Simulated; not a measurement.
# Te_O in Li₂O: formation energy and charge states

Te on an O site (Te_O) in Li₂O (Fm3̄m), in a supercell of 81 atoms. The energies are HSE06 results of an electronic-structure code. Formation energies are given with chemical potentials of the pure elements. For O that is the O-rich limit. Other conditions shift all charge states alike, by an amount that depends on the compounds of Te too. The solid line is the lowest formation energy, dotted lines continue each charge state, and the slope is the charge.

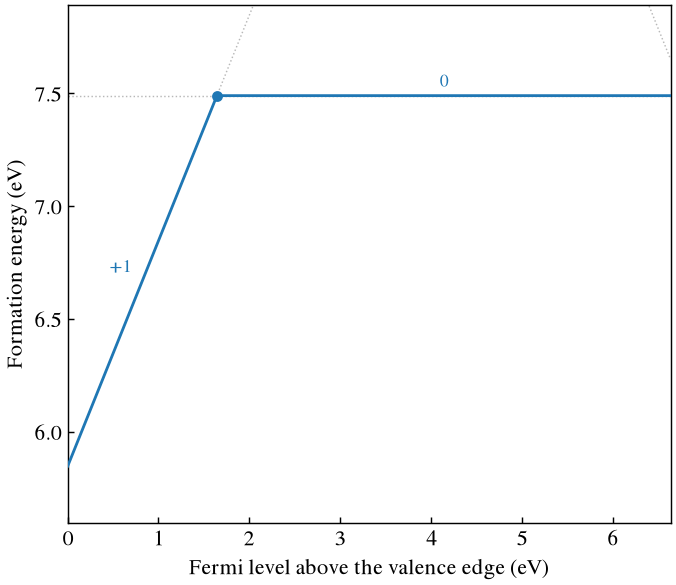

**Which charge state is the lowest with the Fermi level 1.3 eV above the valence edge, and what does the defect cost there?** +1, at 7.15 eV.

**Where is the level ε(+1/0)?** 1.64 eV above the valence edge, which is 4.99 eV below the conduction edge.

**Does it act as a donor or an acceptor when the Fermi level is in the middle of the gap?** Neither: it is neutral there.

Charge states from +1 to −1 were run. Charged states carry corrections for the periodic images and the potential's zero, of up to 0.85 eV. The gap is 6.64 eV in HSE06; for gaps this wide it too falls short as a rule. Te is taken from the pure element. If one of its compounds is more stable under these conditions, the defect costs more, by the same amount in every charge state.

Unless a measurement is named, the values are calculated.

Measured cost of this study's runs, whether or not they are used above, all on 4 threads of Arm Neoverse V2, shared host:

| run | level | formula | atoms | charge | k-mesh | cutoff | runs | wall time |
| --- | --- | --- | --- | --- | --- | --- | --- | --- |
| relaxation of atoms, from a saved state | HSE06, spin-polarised | Li54TeO26 | 81 | -1 | 1×1×1 | 420 eV | 1 | 14 min |
| relaxation of atoms, from a saved state | HSE06 | Li54TeO26 | 81 | 0 | 1×1×1 | 420 eV | 1 | 2.8 min |
| relaxation of atoms, from a saved state | HSE06, spin-polarised | Li54TeO26 | 81 | +1 | 1×1×1 | 420 eV | 1 | 8.4 min |
| SCF and fields at the nuclei, from a saved state | HSE06, spin-polarised | Li54TeO26 | 81 | -1 | 1×1×1 | 420 eV | 1 | 4 min |
| SCF, from a saved state | HSE06 | Li54TeO26 | 81 | 0 | 1×1×1 | 420 eV | 2 | 52 s to 2.7 min each |
| SCF and fields at the nuclei, from a saved state | HSE06, spin-polarised | Li54TeO26 | 81 | +1 | 1×1×1 | 420 eV | 1 | 2.2 min |
| SCF and bands | HSE06 | Li2O | 3 | 0 | 3×3×3 | 420 eV | 2 | 18 s to 4.6 min each |
| SCF, from a saved state | HSE06, spin-polarised | Li54TeO26 | 81 | -1 | 1×1×1 | 420 eV | 1 | 6.6 min |
| SCF, from a saved state | HSE06, spin-polarised | Li54TeO26 | 81 | +1 | 1×1×1 | 420 eV | 1 | 8.4 min |
| place-levels (post-processing) | HSE06 | Li54TeO26 | 81 | 0 | – | – | 1 | 0.18 s |

Each time is that of one step. Some steps read the files of earlier runs, which need not all be listed here.
